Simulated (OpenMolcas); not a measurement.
# Ho²⁺ among point charges: CASSCF levels and susceptibility, part 2 of 2

How does a field of 8 point charges split the states of Ho²⁺, and what χT follows?

OpenMolcas 26.06; ANO-RCC-VDZP, DKH2, active space 11 electrons in 7 orbitals (4f), orbitals: highest spin of each parity. Surroundings: 8 point charges of -0.25 e arranged as a square antiprism (D4d), 2.27 Å from the ion, with a polar angle of 58.4° against the regular 57.3°. Earlier steps stand in the parts before.

## (5) RASSI: spin-orbit coupling between the states

The input, a.inp:

```
&RASSI
NrOfJobIphs=2 35 73
1 2 3 4 5 6 7 8 9 10 11 12 13 14 15 16 17 18 19 20 21 22 23 24 25 26 27
28 29 30 31 32 33 34 35
1 2 3 4 5 6 7 8 9 10 11 12 13 14 15 16 17 18 19 20 21 22 23 24 25 26 27
28 29 30 31 32 33 34 35 36 37 38 39 40 41 42 43 44 45 46 47 48 49 50 51
52 53 54 55 56 57 58 59 60 61 62 63 64 65 66 67 68 69 70 71 72 73
IphNames
JOB001
JOB002
EJob
SpinOrbit
DIPRint=1.0
SOCoupling=1000.0
Subsets=2
Property=9
'ANGMOM' 1 'ANGMOM' 2 'ANGMOM' 3 'MLTPL  1' 1 'MLTPL  1' 2 'MLTPL  1' 3
'AMFI' 1 'AMFI' 2 'AMFI' 3
SOProperty=3
'ANGMOM' 1 'ANGMOM' 2 'ANGMOM' 3
```

The program printed:

```text
SPIN-FREE ENERGIES:
  (Shifted by EMIN (a.u.) =     -12605.1870535328)

 SF State       Relative EMIN(au)   Rel lowest level(eV)    D:o, cm**(-1)      L_eff

     1             0.0000000000        0.0000000000              0.0000         6.0
     2             0.0000000000        0.0000000000              0.0000         6.0
     3             0.0001723016        0.0046885665             37.8158         6.0
     4             0.0001723016        0.0046885665             37.8158         6.0
     5             0.0003000489        0.0081647461             65.8531         6.0
     6             0.0003347575        0.0091092158             73.4708         6.0
     7             0.0003347575        0.0091092158             73.4708         6.0
     8             0.0003728097        0.0101446690             81.8223         6.0
     9             0.0003729684        0.0101489862             81.8571         6.0
    10             0.0004089190        0.0111272515             89.7473         6.0
    11             0.0004089190        0.0111272515             89.7473         6.0
    12             0.0004474724        0.0121763438             98.2088         6.0
    13             0.0004474724        0.0121763438             98.2088         6.0
    36             0.0753167261        2.0494725260          16530.1107         5.0
    37             0.0753174536        2.0494923216          16530.2704         5.0
    38             0.0753174536        2.0494923216          16530.2704         5.0
    39             0.0753187747        2.0495282707          16530.5603         5.0
    40             0.0753187747        2.0495282707          16530.5603         5.0
    41             0.0753223006        2.0496242154          16531.3342         5.0
    42             0.0753223006        2.0496242154          16531.3342         5.0
    43             0.0753496933        2.0503696076          16537.3462         5.0
    44             0.0753504489        2.0503901678          16537.5120         5.0
    45             0.0754495838        2.0530877674          16559.2696         5.0
    46             0.0754495838        2.0530877674          16559.2696         5.0
    14             0.0766964086        2.0870155980          16832.9160         3.0
    15             0.0767814182        2.0893288259          16851.5734         3.0
    16             0.0767814182        2.0893288259          16851.5734         3.0
    17             0.0769645116        2.0943110517          16891.7578         0.0
    18             0.0770882995        2.0976794939          16918.9261         3.0
    19             0.0770882995        2.0976794939          16918.9261         3.0
    20             0.0771505796        2.0993742195          16932.5950         3.0
    21             0.0771505796        2.0993742195          16932.5950         3.0
    47             0.1002098963        2.7268501947          21993.5301         4.0
    48             0.1002126541        2.7269252378          21994.1353         4.0
    49             0.1002126541        2.7269252378          21994.1353         4.0
    50             0.1002424806        2.7277368588          22000.6815         4.0
    51             0.1002424806        2.7277368588          22000.6815         4.0
    52             0.1003582872        2.7308881156          22026.0981         4.0
    53             0.1003582872        2.7308881156          22026.0981         4.0
    54             0.1006206929        2.7380285388          22083.6895         4.0
Eigenvalues of complex Hamiltonian:
   -----------------------------------
  (Shifted by EMIN (a.u.) =     -12605.1870535328)

 SO State       Relative EMIN(au)   Rel lowest level(eV)    D:o, cm**(-1)     J-value

     1            -0.0307029576        0.0000000000              0.0000         2.3
     2            -0.0307029576        0.0000000000              0.0000         2.3
     3            -0.0305548742        0.0040295533             32.5005         4.2
     4            -0.0305548742        0.0040295533             32.5005         4.2
     5            -0.0303934156        0.0084230651             67.9366         5.3
     6            -0.0303934156        0.0084230651             67.9366         5.3
     7            -0.0303523629        0.0095401670             76.9466         7.5
     8            -0.0303523629        0.0095401670             76.9466         7.5
     9            -0.0303230318        0.0103383068             83.3841         7.4
    10            -0.0303230318        0.0103383068             83.3841         7.4
    11            -0.0302907256        0.0112174043             90.4745         6.1
    12            -0.0302907256        0.0112174043             90.4745         6.1
    13            -0.0302821372        0.0114511051             92.3594         7.1
    14            -0.0302821372        0.0114511051             92.3594         7.1
    15            -0.0302603041        0.0120452142             97.1512         6.7
    16            -0.0302603041        0.0120452142             97.1512         6.7
    17            -0.0055295230        0.6850040515           5524.9303         2.1
    18            -0.0055295230        0.6850040515           5524.9303         2.1
    19            -0.0053590759        0.6896421546           5562.3391         3.8
    20            -0.0053590759        0.6896421546           5562.3391         3.8
    21            -0.0052352390        0.6930119281           5589.5182         4.9
    22            -0.0052352390        0.6930119281           5589.5182         4.9
    23            -0.0051949370        0.6941085998           5598.3634         6.5
    24            -0.0051949370        0.6941085998           5598.3634         6.5
    25            -0.0051800024        0.6945149920           5601.6412         6.3
    26            -0.0051800024        0.6945149920           5601.6412         6.3
    27            -0.0051742674        0.6946710494           5602.8999         5.6
    28            -0.0051742674        0.6946710494           5602.8999         5.6
    29            -0.0051646548        0.6949326202           5605.0096         6.0
    30            -0.0051646548        0.6949326202           5605.0096         6.0
    31             0.0107232859        1.1272655120           9092.0095         1.9
    32             0.0107232859        1.1272655120           9092.0095         1.9
    33             0.0108742677        1.1313739368           9125.1462         3.5
    34             0.0108742677        1.1313739368           9125.1462         3.5
    35             0.0109650374        1.1338439066           9145.0678         4.4
    36             0.0109650374        1.1338439066           9145.0678         4.4
    37             0.0109926325        1.1345948053           9151.1243         5.5
    38             0.0109926325        1.1345948053           9151.1243         5.5
    39             0.0110001912        1.1348004904           9152.7832         5.0
    40             0.0110001912        1.1348004904           9152.7832         5.0
    41             0.0110003573        1.1348050099           9152.8197         5.3
Weights of the five most important spin-orbit-free states for each spin-orbit state.

 SO State  Total energy (au)           Spin-free states, spin, and weights
 -------------------------------------------------------------------------------------------------------
    1        -0.030703       1 1.5  0.4900    2 1.5  0.4900   57 0.5  0.0099   56 0.5  0.0099   92 0.5  0.0001
    2        -0.030703       1 1.5  0.4900    2 1.5  0.4900   57 0.5  0.0099   56 0.5  0.0099   92 0.5  0.0001
    3        -0.030555       3 1.5  0.3911    4 1.5  0.3911    2 1.5  0.0990    1 1.5  0.0990   59 0.5  0.0092
    4        -0.030555       3 1.5  0.3911    4 1.5  0.3911    2 1.5  0.0990    1 1.5  0.0990   59 0.5  0.0092
    5        -0.030393       8 1.5  0.3062    9 1.5  0.3061    3 1.5  0.1696    4 1.5  0.1696    1 1.5  0.0143
    6        -0.030393       8 1.5  0.3062    9 1.5  0.3061    3 1.5  0.1696    4 1.5  0.1696    1 1.5  0.0143
    7        -0.030352       5 1.5  0.4231    6 1.5  0.2412    7 1.5  0.2412   10 1.5  0.0374   11 1.5  0.0374
    8        -0.030352       5 1.5  0.4231    6 1.5  0.2412    7 1.5  0.2412   10 1.5  0.0374   11 1.5  0.0374
    9        -0.030323       7 1.5  0.2331    6 1.5  0.2331    5 1.5  0.1817   10 1.5  0.1449   11 1.5  0.1449
   10        -0.030323       7 1.5  0.2331    6 1.5  0.2331    5 1.5  0.1817   10 1.5  0.1449   11 1.5  0.1449
   11        -0.030291      13 1.5  0.2359   12 1.5  0.2359    8 1.5  0.2143    9 1.5  0.2134    4 1.5  0.0393
   12        -0.030291      13 1.5  0.2359   12 1.5  0.2359    8 1.5  0.2143    9 1.5  0.2134    4 1.5  0.0393
```

Time for these steps: 52 s (1 thread, shared host).

States without spin-orbit coupling:

| state | degeneracy | E (cm-1) | free-ion L (%) |
| --- | --- | --- | --- |
| quartet | 2 | 0 | I (100) |
| quartet | 2 | 38 | I (100) |
| quartet | 1 | 66 | I (100) |
| quartet | 2 | 73 | I (100) |
| quartet | 2 | 82 | I (100) |
| quartet | 2 | 90 | I (100) |
| quartet | 2 | 98 | I (100) |
| doublet | 5 | 16530 | H (100) |
| doublet | 2 | 16531 | H (100) |
| doublet | 2 | 16537 | H (100) |
| doublet | 2 | 16559 | H (100) |
| quartet | 1 | 16833 | F (100) |
| quartet | 2 | 16852 | F (100) |
| quartet | 1 | 16892 | S (100) |
| quartet | 2 | 16919 | F (100) |
| quartet | 2 | 16933 | F (100) |
| doublet | 1 | 21994 | G (100) |
| doublet | 2 | 21994 | G (100) |
| doublet | 2 | 22001 | G (100) |
| doublet | 2 | 22026 | G (100) |
| doublet | 2 | 22084 | G (100) |
| doublet | 2 | 24796 | K (100) |
| doublet | 2 | 24896 | K (100) |
| doublet | 2 | 24959 | K (100) |

With spin-orbit coupling:

```json
{"E (cm-1)": "0.0", "Degeneracy": "2", "2S+1": "4", "J": "7.50", "abs mJ (%)": "15/2 (100)", "g": "0.00 0.00 17.97"}
{"E (cm-1)": "32.5", "Degeneracy": "2", "2S+1": "4", "J": "7.50", "abs mJ (%)": "13/2 (100)", "g": "0.00 0.00 15.57"}
{"E (cm-1)": "67.9", "Degeneracy": "2", "2S+1": "4", "J": "7.50", "abs mJ (%)": "11/2 (100)", "g": "0.00 0.00 13.17"}
{"E (cm-1)": "76.9", "Degeneracy": "2", "2S+1": "4", "J": "7.50", "abs mJ (%)": "1/2 (100)", "g": "1.20 9.58 9.58"}
{"E (cm-1)": "83.4", "Degeneracy": "2", "2S+1": "4", "J": "7.50", "abs mJ (%)": "3/2 (100)", "g": "0.00 0.00 3.60"}
{"E (cm-1)": "90.5", "Degeneracy": "2", "2S+1": "4", "J": "7.50", "abs mJ (%)": "9/2 (100)", "g": "0.02 0.02 10.77"}
{"E (cm-1)": "92.4", "Degeneracy": "2", "2S+1": "4", "J": "7.50", "abs mJ (%)": "5/2 (100)", "g": "0.00 0.00 5.99"}
{"E (cm-1)": "97.2", "Degeneracy": "2", "2S+1": "4", "J": "7.50", "abs mJ (%)": "7/2 (100)", "g": "0.02 0.02 8.38"}
{"E (cm-1)": "5525", "Degeneracy": "2", "2S+1": "4", "J": "6.50", "abs mJ (%)": "13/2 (100)", "g": "0.00 0.00 14.39"}
{"E (cm-1)": "5562", "Degeneracy": "2", "2S+1": "4", "J": "6.50", "abs mJ (%)": "11/2 (100)", "g": "0.00 0.00 12.17"}
{"E (cm-1)": "5590", "Degeneracy": "2", "2S+1": "4", "J": "6.50", "abs mJ (%)": "9/2 (100)", "g": "0.00 0.00 9.95"}
{"E (cm-1)": "5598", "Degeneracy": "2", "2S+1": "4", "J": "6.50", "abs mJ (%)": "1/2 (100)", "g": "1.11 7.75 7.75"}
{"E (cm-1)": "5602", "Degeneracy": "2", "2S+1": "4", "J": "6.50", "abs mJ (%)": "3/2 (100)", "g": "0.00 0.00 3.33"}
{"E (cm-1)": "5603", "Degeneracy": "2", "2S+1": "4", "J": "6.50", "abs mJ (%)": "7/2 (100)", "g": "0.00 0.00 7.74"}
{"E (cm-1)": "5605", "Degeneracy": "2", "2S+1": "4", "J": "6.50", "abs mJ (%)": "5/2 (100)", "g": "0.00 0.00 5.54"}
{"E (cm-1)": "9092", "Degeneracy": "2", "2S+1": "4", "J": "5.50", "abs mJ (%)": "11/2 (100)", "g": "0.00 0.00 10.75"}
{"E (cm-1)": "9125", "Degeneracy": "2", "2S+1": "4", "J": "5.50", "abs mJ (%)": "9/2 (100)", "g": "0.00 0.00 8.79"}
{"E (cm-1)": "9145", "Degeneracy": "2", "2S+1": "4", "J": "5.50", "abs mJ (%)": "7/2 (100)", "g": "0.00 0.00 6.83"}
{"E (cm-1)": "9151", "Degeneracy": "2", "2S+1": "4", "J": "5.50", "abs mJ (%)": "1/2 (100)", "g": "0.98 5.87 5.87"}
{"E (cm-1)": "9153", "Degeneracy": "4", "2S+1": "4", "J": "5.50", "abs mJ (%)": "3/2 (50)", "g": ""}
{"E (cm-1)": "11595", "Degeneracy": "2", "2S+1": "4", "J": "4.50", "abs mJ (%)": "9/2 (100)", "g": "0.00 0.00 6.94"}
{"E (cm-1)": "11628", "Degeneracy": "2", "2S+1": "4", "J": "4.50", "abs mJ (%)": "7/2 (100)", "g": "0.00 0.00 5.41"}
{"E (cm-1)": "11639", "Degeneracy": "2", "2S+1": "4", "J": "4.50", "abs mJ (%)": "1/2 (100)", "g": "0.76 3.86 3.86"}
{"E (cm-1)": "11651", "Degeneracy": "2", "2S+1": "4", "J": "4.50", "abs mJ (%)": "3/2 (100)", "g": "0.00 0.00 2.30"}
```

The table of states holds 24 of 58 computed; the rest, higher up, is left out. Principal g values are given for doublets only; a zero marks a field direction without first-order Zeeman splitting.

Powder χT (cm³ K/mol): 10.21 at 2 K, 10.38 at 5 K, 10.64 at 10 K, 10.96 at 20 K, 11.30 at 50 K, 11.41 at 100 K, 11.43 at 150 K, 11.44 at 200 K, 11.44 at 250 K, 11.45 at 300 K.

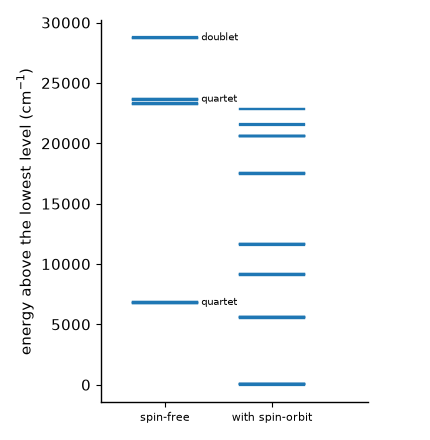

The states in the field without (left) and with (right) spin-orbit coupling.

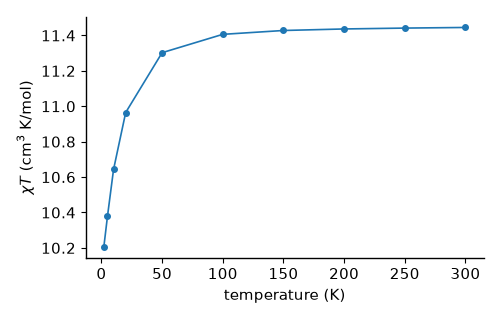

χT against temperature.

Stevens parameters of the J = 15/2 multiplet, 97 cm⁻¹ wide (cm⁻¹): B20 = -4.968e-01, B40 = -1.314e-03, B60 = 6.773e-06.

Orbitals of the lowest block (energies include the constant potential of the surroundings):

| shell | space | energy (hartree) | mean occupation | ⟨r²⟩ (bohr²) |
| --- | --- | --- | --- | --- |
| 1s | inactive | -2051.2049 | 2.000 | 0.000555 |
| 2s | inactive | -347.9320 | 2.000 | 0.00908 |
| 2p | inactive | -308.9099 | 6.000 | 0.00737 |
| 3s | inactive | -79.7033 | 2.000 | 0.0600 |
| 3p | inactive | -67.4628 | 6.000 | 0.0602 |
| 3d | inactive | -51.5159 | 10.000 | 0.0506 |
| 4s | inactive | -16.7006 | 2.000 | 0.305 |
| 4p | inactive | -12.5624 | 6.000 | 0.344 |
| 4d | inactive | -6.7765 | 10.000 | 0.417 |
| 4f | RAS2 |  | 11.000 | 0.849 |
| 5s | inactive | -2.2836 | 2.000 | 1.92 |
| 5p | inactive | -1.2184 | 6.000 | 2.66 |

## (6) Outcome

What follows sums up all 2 parts.

| quantity | value |
| --- | --- |
| method | CASSCF |
| spin-free ground state | quartet, 2-fold in its orbital part |
| first state of the same spin within the active space | quartet at 37.8 cm⁻¹ |
| lowest level | 2-fold, g = 0.00, 0.00, 17.97 |
| next level | 32.5 cm⁻¹ |
| χT at 300 K | 11.45 cm³ K/mol |
| effective moment at 300 K | 9.57 μB |

In words: The spin-free ground state (quartet) comes to 100 % from free-ion I terms and keeps the highest spin of the shell. The doublets rest on orbitals optimised for another spin in at least one step, which raises them against the optimised states. Not all states of the active space went into the spin-orbit step. High states of lower spin are left out of the spin-orbit mixing, and CASSCF puts spin-flip levels too high. This is an electrostatic model: the charges have no orbitals.

Run time: the OpenMolcas run behind this took 52 s on one thread (processor not recorded).
